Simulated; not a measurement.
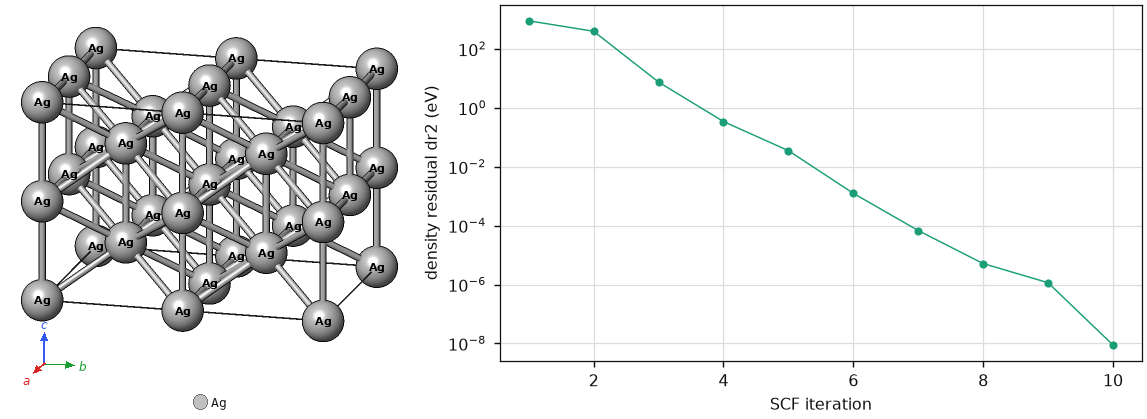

Beside the plot: the structure in its conventional cell.

The plot shows the SCF iterations of a calculation: density residual dr2. The starting density is a sum of atomic densities corrected by a trained network.

Ag (8 atoms in the cell), run with an electronic-structure code.

```
crystal:
  lattice:
    - [0.0, 4.0862, -4.0862]
    - [4.0862, 4.0862, 0.0]
    - [4.0862, 0.0, -4.0862]
  atoms:
    - { symbol: Ag, position: [0.5, -0.0069219008, 0.5] }
    - { symbol: Ag, position: [0.5, 0.5, 0.5] }
    - { symbol: Ag, position: [0.0, 0.0, 0.5] }
    - { symbol: Ag, position: [0.0, 0.5, 0.5] }
    - { symbol: Ag, position: [0.5, 0.0, 0.0] }
    - { symbol: Ag, position: [0.5, 0.5, 0.0] }
    - { symbol: Ag, position: [0.0, 0.0, 0.0] }
    - { symbol: Ag, position: [0.0, 0.5, 0.0] }
basis:
  ecutwfc: "120 eV"
kpoints:
  mp_grid: { grid: [10, 10, 10] }
hamiltonian:
  xc: pbe
scf:
  occupations: { method: gaussian, width: 0.15 }
  max_iter: 75
output:
  forces: true
  eigenvalues: true
  stress: true
```

Run as:
```bash
dft run input.yaml --threads 2 --pin off --max-ram 5120MiB --backend cpu --events-out ev --progress --plain --runs-dir out
```

Q: How did this run end?

A: Converged, in 10 iterations. The residual falls at every step.

Q: What is the residual at the start and at the end?

A: It starts near 900 and ends near 9 × 10⁻⁹ eV.

Q: Is anything amiss with this input?

A: The input holds a fault (a cutoff far too low). The SCF closed all the same, which doesn't make the results meaningful for the real system.

The run behind this (8 atoms in its input) took 14 s of wall time on 2 threads of Intel Xeon 6975P-C (Granite Rapids), with a peak memory of 0.63 GiB. The host was shared, and the program was a development build.
